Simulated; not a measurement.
# YVO4: properties at the relaxed cell, part 3 of 4

Aim: for YVO4, see whether it has a gap, which orbitals make up the states near it and how charge is shared, get the carriers' masses, compute the optical spectrum and repeat the electronic structure at other levels of theory.

DFT PBE, scalar-relativistic, plane waves, PAW. The steps go on from the part before. Steps at another level of theory say so in their titles or inputs.

**6. Level of theory: r2SCAN**

input.yaml reads:

```yaml
crystal:
  lattice:
    - [-3.5944756802, 3.5944756802, 3.1565190969]
    - [3.5944756802, -3.5944756802, 3.1565190969]
    - [3.5944756802, 3.5944756802, -3.1565190969]
  atoms:
    - { symbol: "Y", position: [0.0, 0.0, 0.0] }
    - { symbol: "Y", position: [0.75, 0.25, 0.5] }
    - { symbol: V, position: [0.5, 0.5, 0.0] }
    - { symbol: V, position: [0.25, 0.75, 0.5] }
    - { symbol: O, position: [0.5102464193, 0.3261958069, 0.1840506124] }
    - { symbol: O, position: [0.0761958069, 0.3921451945, 0.3159493876] }
    - { symbol: O, position: [0.1421451945, 0.3261958069, 0.8159493876] }
    - { symbol: O, position: [0.0761958069, 0.7602464193, 0.6840506124] }
    - { symbol: O, position: [0.2397535807, 0.9238041931, 0.3159493876] }
    - { symbol: O, position: [0.6738041931, 0.4897535807, 0.8159493876] }
    - { symbol: O, position: [0.6078548055, 0.9238041931, 0.6840506124] }
    - { symbol: O, position: [0.6738041931, 0.8578548055, 0.1840506124] }
basis:
  ecutwfc: 500
kpoints:
  mp_grid: { grid: [6, 6, 6] }
  band_path:
    path:
      - [[0.0, 0.0, 0.0], [0.0, 0.0, 0.5], [-0.5, 0.5, 0.5], [0.0, 0.0, 0.0], [0.44279055, 0.44279055, -0.44279055]]
      - [[-0.44279055, 0.55720945, 0.44279055], [-0.5, 0.5, 0.5]]
      - [[0.0, 0.0, 0.5], [0.25, 0.25, 0.25], [0.0, 0.5, 0.0], [0.0, 0.0, 0.0]]
    npoints: 10
hamiltonian:
  xc: r2scan
scf:
  occupations: { method: gaussian, width: 0.02 }
  n_extra_bands: 30
output:
  forces: true
  stress: true
  eigenvalues: true
  populations: true
  dos: { projected: true, de: 0.02, nscf_kmesh: { grid: [9, 9, 9] } }
  bader: false
  write_density: true
  write_potential: true
  elf: true
  volumetric_format: npy
```

The run is started by

```console
$ dft run input.yaml --threads 4 --pin off --max-ram 10240MiB --backend cpu --events-out ev --progress --plain --runs-dir out
```

Log:

```text
Warning: RAYON_NUM_THREADS=4 ignored (pool sized by the plan → 4); use --threads N
scf.n_extra_bands = 30 over 48 filled bands (N_el = 96.0): the run solves 78 bands
Engine: dft, x86_64-unknown-linux-gnu
Pseudopotentials: kind: paw
Pseudopotential: Y, paw, valence charge 11, recommended cutoff 500 eV (meta_gga), Y.paw
Pseudopotential: V, paw, valence charge 13, recommended cutoff 500 eV (meta_gga), V.paw
Pseudopotential: O, paw, valence charge 6, recommended cutoff 500 eV (meta_gga), O.paw
Functional definition: r2SCAN
  parameter k0 = 0.174
  parameter k1 = 0.065
  parameter a1 = 4.9479
  exchange = r2scan_x(k0 = k0, k1 = k1, a1 = a1)
  correlation = r2scan_c
Crystal: 12 atoms, lattice volume = 163.132 Å³
Basis set: ecut = 500 eV, 4159 PW (Γ), exchange–correlation on 180×180×180 points (64 copies of the dense FFT grid, shifted against one another)
Bands: 78, of which v1, the nominal top of the filled ones, is band 48 counted from 1 (47 counted from 0)
Symmetry: 16 space group operations
Space group: I41/amd (ITA 141), of the structure as read, at distance tolerance 5.5e-5 Å
k-points: 30 of 216
Non-local potential: Y, projectors of the file, l = 0: 3, l = 1: 2, l = 2: 2, l = 3: 1
Non-local potential: V, projectors of the file, l = 0: 3, l = 1: 2, l = 2: 3, l = 3: 1
Non-local potential: O, projectors of the file, l = 0: 2, l = 1: 2, l = 2: 1
PAW form: soft (Blöchl's): semilocal exchange-correlation on the pseudo side does not see the compensation charge
PAW frozen core: Y, regenerated for the run's functional (the file was generated under x = pbe(κ = 0.804, μ = 0.2195149727645171), c = pbe(β = 0.06672455060314922))
PAW frozen core: V, regenerated for the run's functional (the file was generated under x = pbe(κ = 0.804, μ = 0.2195149727645171), c = pbe(β = 0.06672455060314922))
PAW frozen core: O, regenerated for the run's functional (the file was generated under x = pbe(κ = 0.804, μ = 0.2195149727645171), c = pbe(β = 0.06672455060314922))
PAW one-centre angular grid: Y, 590 points (default); XC on 160 Gauss nodes
PAW one-centre angular grid: V, 590 points (default); XC on 160 Gauss nodes
PAW one-centre angular grid: O, 302 points (default); XC on 160 Gauss nodes
Initial density: superposition of atomic densities (neutral atoms: chi_scale 0, normalization atom), corrected by the library's trained network
Initial wavefunctions: pseudopotential atomic-orbital guess
Functional: x = r2scan, c = r2scan; τ floored in thin density (d = 2e-4 eV/Å³)
SCF iter   1: F=—  HF=-18120.927694 eV  |F-HF|=—  |Δ(HF+E_count)|=         —  Δρ=2.56e-2  dr2=1.35e0  dr2_τ=7.12e-1  ethr=1.77e-3  ⟨swp⟩=6.0  Hψ=8324  notcnv=0  defer=399
preconditioner: auto → Resta (q_TF=auto, 2.498 Å⁻¹)  ε∞=3.2  [insulator: Δε(μ)=3.743 eV  Ē_g=17.185 eV  σ=0.020 eV  W_gap=1.00  n_scr=46 (ndim 8)  ℏωp=25.3 eV  f_vac=0.078  D(μ)=0.00/eV (n_scr^D=0)  ε∞_Penn≈3.2]
SCF iter   2: F=—  HF=-18121.202201 eV  |F-HF|=—  |Δ(HF+E_count)|=   2.75e-1  Δρ=3.16e-2  dr2=1.87e0  dr2_τ=1.48e-1  ethr=1.41e-3  ⟨swp⟩=2.2  Hψ=4160  notcnv=0  defer=773
SCF iter   3: F=—  HF=-18120.977168 eV  |F-HF|=—  |Δ(HF+E_count)|=   2.25e-1  Δρ=5.62e-3  dr2=3.49e-2  dr2_τ=2.16e-3  ethr=1.41e-3  ⟨swp⟩=2.0  Hψ=2396  notcnv=0  defer=773
SCF iter   4: F=—  HF=-18120.981040 eV  |F-HF|=—  |Δ(HF+E_count)|=   3.87e-3  Δρ=5.53e-3  dr2=6.11e-2  dr2_τ=2.11e-3  ethr=3.64e-5  ⟨swp⟩=2.0  Hψ=2834  notcnv=0  defer=773
SCF iter   5: F=—  HF=-18120.973312 eV  |F-HF|=—  |Δ(HF+E_count)|=   7.73e-3  Δρ=2.68e-4  dr2=1.00e-4  dr2_τ=5.55e-6  ethr=3.64e-5  ⟨swp⟩=2.0  Hψ=2404  notcnv=0  defer=773
SCF iter   6: F=—  HF=-18120.973353 eV  |F-HF|=—  |Δ(HF+E_count)|=   4.11e-5  Δρ=1.25e-4  dr2=2.97e-5  dr2_τ=1.97e-6  ethr=1.04e-7  ⟨swp⟩=2.0  Hψ=2786  notcnv=0  defer=773
SCF iter   7: F=—  HF=-18120.973279 eV  |F-HF|=—  |Δ(HF+E_count)|=   7.45e-5  Δρ=2.81e-5  dr2=1.11e-6  dr2_τ=9.69e-8  ethr=3.10e-8  ⟨swp⟩=1.0  Hψ=2340  notcnv=0  defer=773
SCF iter   8: F=-18120.973279 eV  HF=-18120.973279 eV  |F-HF|=4.61e-9  |Δ(HF+E_count)|=   2.58e-7  Δρ=5.09e-6  dr2=5.69e-8  dr2_τ=3.54e-9  ethr=1.04e-10  ⟨swp⟩=11.9  Hψ=16987  notcnv=0
SCF 1 converged in 8 iterations: F = -18120.973279 eV  dr2 = 5.69e-8
NSCF: frozen V_eff on 83 k-points
NSCF: frozen V_eff on 75 k-points
SCF converged after 8 iterations
Free energy (F): -18120.973279 eV
Harris-Foulkes:  -18120.973279 eV  (|F-HF|=4.61e-9)
Internal energy: -18120.973279 eV  (E = F + TS)
E sigma→0 (E₀):  -18120.973279 eV
Fermi energy:    7.273047 eV
--- Per-component energies (eV) ---
  E_band       = -970.888898
  E_kinetic    = 2687.319940
  E_local      = -7375.506417  (includes V_loc(G=0)·N_el)
  E_nonlocal   = 372.871232
  E_hartree    = 2846.643153
  E_xc         = -1178.846605
  E_vxc        = -1663.530280  (∫ρ·V_xc dr)
  E_paw        = -9197.246456  (= ΣΔE_a)
  E_vpaw       = -790.575697  (= ΣTr[D̂ρ^β])
  E_aug_tail   = 0.008559  (compensation charges beyond the density's cutoff)
  E_vtau       = 105.235101  (kinetic-family band-sum trace: ∫τ·v_τ [+ j·A + Jᵃ·Aᵃ] dr)
  E_ewald      = -6275.121688
  E_core_change = -1.094996  (= ΣΔE_core)
  E_smearing   = -0.000000  (= −TS)
  E_closure    = -0.000000  (closes the sum)
  Σ components = -18120.973279   (vs F -18120.973279, Δ=0.00e0)
--- Forces (eV/Å), atoms counted from 1 ---
  atom   1  Y     -0.00000000     0.00000000     0.00000000
  atom   2  Y      0.00000000     0.00000000    -0.00000000
  atom   3  V      0.00000000    -0.00000000     0.00000000
  atom   4  V     -0.00000000    -0.00000000    -0.00000000
  atom   5  O     -0.00000000    -0.29006019     0.19349642
  atom   6  O      0.29006019     0.00000000     0.19349642
  atom   7  O      0.00000000     0.29006019     0.19349642
  atom   8  O     -0.29006019    -0.00000000     0.19349642
  atom   9  O      0.00000000     0.29006019    -0.19349642
  atom  10  O      0.29006019     0.00000000    -0.19349642
  atom  11  O     -0.00000000    -0.29006019    -0.19349642
  atom  12  O     -0.29006019    -0.00000000    -0.19349642
  max |Σ_I F_I| component: 5.64e-17 eV/Å
--- Stress (GPa, compression-positive) ---
       -3.654851       0.000000       0.000000
        0.000000      -3.654851      -0.000000
        0.000000      -0.000000      -3.744053
  P = ⅓ Tr σ = -3.6846 GPa (-36.846 kbar)
--- Band table (eV; the first three rows and the last of 30) ---
  k-point 0: bands = ["-60.4736", "-60.4731", "-35.4357", "-35.4137", "-33.3796", "-33.3793", "-33.2195", "-33.2195", "-33.2153", "-33.2153", "-15.2182", "-15.2182", "-15.0838", "-14.9250", "-14.7990", "-14.7990", "-12.0897", "-11.4747", "-11.1088", "-11.1022", "-11.1022", "-10.7944", "-10.7496", "-10.7496", "1.5393", "1.9486", "2.0743", "2.1732", "2.3511", "2.3511", "2.7778", "2.8517", "2.8517", "3.0049", "3.0049", "3.1557", "3.2504", "3.8494", "3.9071", "4.0936", "4.3935", "4.3935", "5.2053", "5.2249", "5.2249", "5.2554", "5.2554", "5.6414", "8.9047", "9.5840", "9.7975", "9.8232", "10.1743", "11.2412", "11.3548", "11.3548", "11.8268", "11.8268", "12.5787", "13.2806", "13.3899", "13.3899", "13.6700", "14.2803", "14.4750", "14.7149", "14.7149", "15.4998", "16.2999", "18.0713", "18.0713", "18.1854", "18.1854", "19.3488", "19.7836", "20.0003", "20.0003", "20.6986"]
  k-point 1: bands = ["-60.4736", "-60.4732", "-35.4342", "-35.4152", "-33.3796", "-33.3794", "-33.2192", "-33.2192", "-33.2156", "-33.2156", "-15.2351", "-15.1983", "-15.0270", "-14.9932", "-14.8395", "-14.7665", "-11.9912", "-11.4553", "-11.2295", "-11.1290", "-10.9384", "-10.9254", "-10.8314", "-10.6632", "1.5988", "1.9563", "2.0789", "2.1184", "2.3049", "2.4837", "2.6406", "2.7860", "2.7910", "2.9301", "3.0756", "3.3432", "3.4191", "3.8500", "3.9141", "4.2042", "4.3983", "4.4558", "5.0776", "5.0843", "5.1689", "5.1963", "5.2579", "5.5833", "9.0185", "9.5852", "9.7505", "9.8594", "10.2206", "11.1586", "11.2189", "11.2965", "11.5754", "11.7127", "12.8694", "13.3009", "13.4463", "13.4720", "13.6232", "14.2331", "14.5853", "14.6359", "14.8004", "15.6499", "16.3967", "17.4813", "18.0353", "18.2828", "18.4005", "19.3240", "19.4468", "19.6604", "20.6600", "20.9767"]
  k-point 2: bands = ["-60.4735", "-60.4733", "-35.4302", "-35.4192", "-33.3796", "-33.3794", "-33.2184", "-33.2184", "-33.2163", "-33.2163", "-15.2339", "-15.1396", "-15.1002", "-14.9371", "-14.9193", "-14.7607", "-11.7355", "-11.4038", "-11.2699", "-11.1979", "-11.0859", "-11.0532", "-10.7781", "-10.6254", "1.7659", "1.9722", "2.0575", "2.0918", "2.2081", "2.3554", "2.6398", "2.6780", "2.7763", "3.1323", "3.1879", "3.5464", "3.6313", "3.6636", "4.0515", "4.3836", "4.4274", "4.6396", "4.8129", "4.8724", "4.9731", "5.0626", "5.2547", "5.4279", "9.3026", "9.6003", "9.6580", "9.8765", "10.3769", "10.9695", "10.9846", "11.1282", "11.1637", "11.4466", "13.3033", "13.4795", "13.4863", "13.6586", "13.8360", "14.0790", "14.3264", "14.9168", "14.9807", "15.9433", "16.3508", "16.4652", "17.9348", "18.4500", "18.7946", "19.0764", "19.3193", "20.1378", "20.8679", "20.9536"]
  k-point 29: bands = ["-60.4734", "-60.4734", "-35.4247", "-35.4247", "-33.3794", "-33.3794", "-33.2201", "-33.2201", "-33.2147", "-33.2147", "-15.2382", "-15.2382", "-15.0110", "-15.0110", "-14.7831", "-14.7831", "-11.7762", "-11.7762", "-11.0666", "-11.0666", "-10.9543", "-10.9543", "-10.7843", "-10.7843", "1.8632", "1.8632", "2.1239", "2.1239", "2.1791", "2.1791", "3.0197", "3.0197", "3.1950", "3.1950", "3.4816", "3.4816", "3.5111", "3.5111", "3.7449", "3.7449", "4.6343", "4.6343", "4.7543", "4.7543", "4.8423", "4.8423", "5.0710", "5.0710", "9.6164", "9.6164", "9.8591", "9.8591", "10.7022", "10.7022", "11.1550", "11.1550", "11.8075", "11.8075", "13.2118", "13.2118", "13.5623", "13.5623", "13.8464", "13.8464", "14.2825", "14.2825", "15.9953", "15.9953", "16.4541", "16.4541", "17.2796", "17.2796", "18.4783", "18.4783", "19.7297", "19.7297", "20.7038", "20.7038"]
--- Löwdin populations: 12 sites ---
  site symbol       q [e]
     0      Y      9.7131
     1      Y      9.7131
     2      V     11.5607
     3      V     11.5607
     4      O      6.6398
     5      O      6.6398
     6      O      6.6398
     7      O      6.6398
     8      O      6.6398
     9      O      6.6398
    10      O      6.6398
    11      O      6.6398
  spilling = 0.003480 (of n_electrons = 96.000000)
```

It took 33 s on 4 threads of Intel Xeon Platinum 8223CL at 3.00GHz (Skylake/Cascade Lake), shared host; peak memory 1.5 GiB.

Per atom:

```csv
atom,Löwdin electrons
Y1,9.71
Y2,9.71
V3,11.56
V4,11.56
O5,6.64
O6,6.64
O7,6.64
O8,6.64
O9,6.64
O10,6.64
O11,6.64
O12,6.64
```

The Löwdin counts miss 0.33 of the 96 electrons, which the atomic orbitals do not span, so they are no charges.

bands.tsv at the labelled points (eV, zero at the valence-band top; the bands nearest the gap):

```tsv
point	band 45	band 46	band 47	band 48	band 49	band 50	band 51	band 52
Γ	-0.42	-0.39	-0.39	0.00	3.26	3.94	4.16	4.18
X	-0.76	-0.76	-0.36	-0.36	3.92	3.92	4.07	4.07
M	-0.80	-0.80	-0.57	-0.57	3.97	3.97	4.22	4.22
Γ	-0.42	-0.39	-0.39	0.00	3.26	3.94	4.16	4.18
Z	-0.85	-0.79	-0.49	-0.49	3.97	4.00	4.15	4.25
Z0	-0.85	-0.79	-0.49	-0.49	3.97	4.00	4.15	4.25
M	-0.80	-0.80	-0.57	-0.57	3.97	3.97	4.22	4.22
X	-0.76	-0.76	-0.36	-0.36	3.92	3.92	4.07	4.07
P	-0.85	-0.85	-0.31	-0.31	4.08	4.08	4.09	4.09
N	-0.84	-0.74	-0.16	-0.15	3.96	4.07	4.07	4.09
Γ	-0.42	-0.39	-0.39	0.00	3.26	3.94	4.16	4.18
```

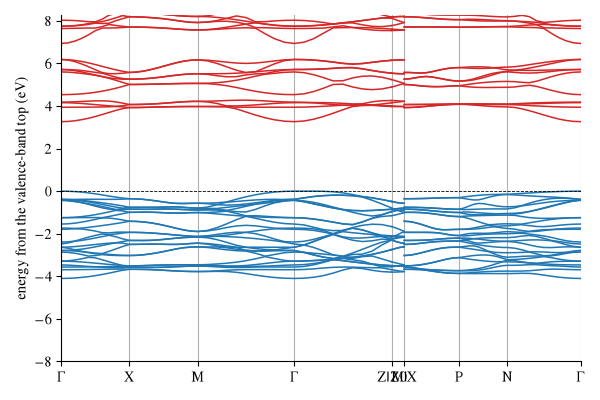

Bands along the path; filled bands blue, empty bands red. Deeper bands lie below the window drawn.

States per cell in windows of 1 eV, from dos.tsv and pdos.tsv (zero at the valence-band top):

```
from  to  total  Y 4d  V 3d   O 2p
  -4  -3  12.56  0.80  2.90   8.37
  -3  -2  13.34  0.62  2.28   9.95
  -2  -1  10.83  0.52  0.55   9.40
  -1   0  11.15  0.23  0.12  10.62
   0   1   0.03  0.00  0.00   0.03
   1   2   0.00  0.00  0.00   0.00
   2   3   0.00  0.00  0.00   0.00
   3   4   2.64  0.18  1.81   0.56
   4   5   7.37  0.28  4.90   1.87
   5   6   9.43  0.60  5.49   2.57
   6   7   0.57  0.02  0.33   0.17
   7   8   6.38  4.77  0.22   0.68
   8   9   7.72  5.56  0.12   0.81
```

A further 48 or so states lie below the table's range.

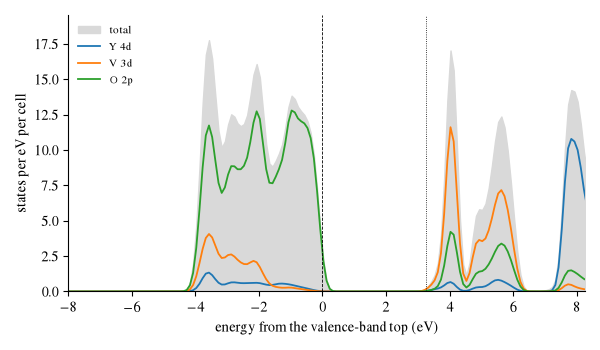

Total and projected density of states, smoothed over about 0.40 eV. The dotted line marks the lowest empty level found on the path.

The maps below are laid out on this run's own conventional cell (a, b, c = 7.189, 7.189, 6.313 Å).

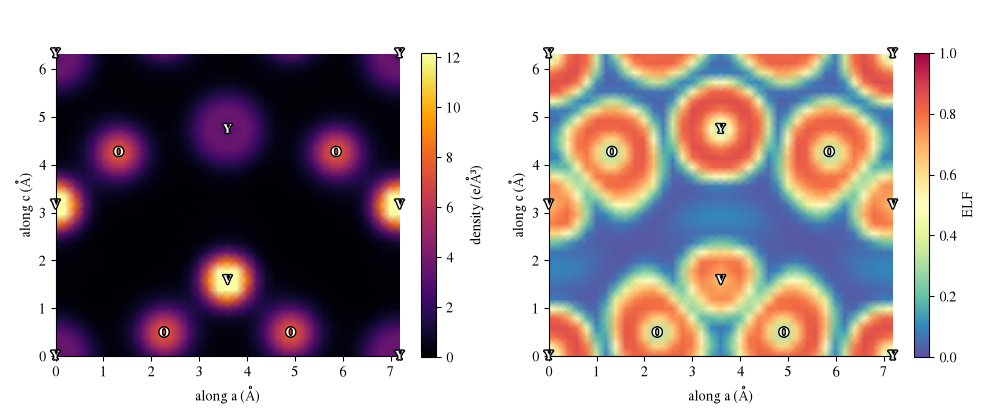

Density (left) and ELF (right) in a lattice plane of the grid's cell (edges 7.19 and 6.31 Å, at 0.000 of the third edge), which holds Y and V and O. Only atoms in the plane are labelled; the density scale stops at 12.17 e/Å³. Both are smooth fields of the valence electrons: close to the nuclei they are not physical.

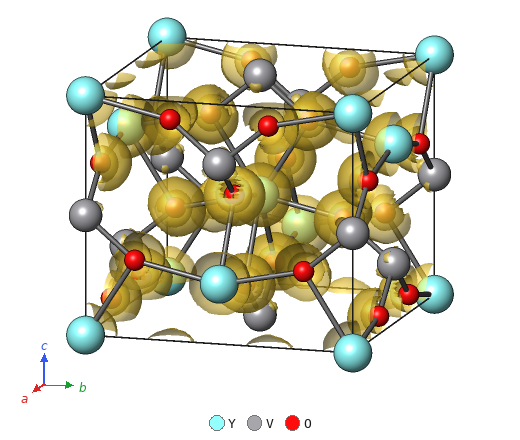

Surface of ELF = 0.79, drawn in one cell.

Maxima of ELF outside the ion cores: 0.85 in the shell around O, 0.7 Å from O; 0.85 beside O, off the lines to its neighbours, 0.6 Å from O.

(Continued in part 4 of 4.)
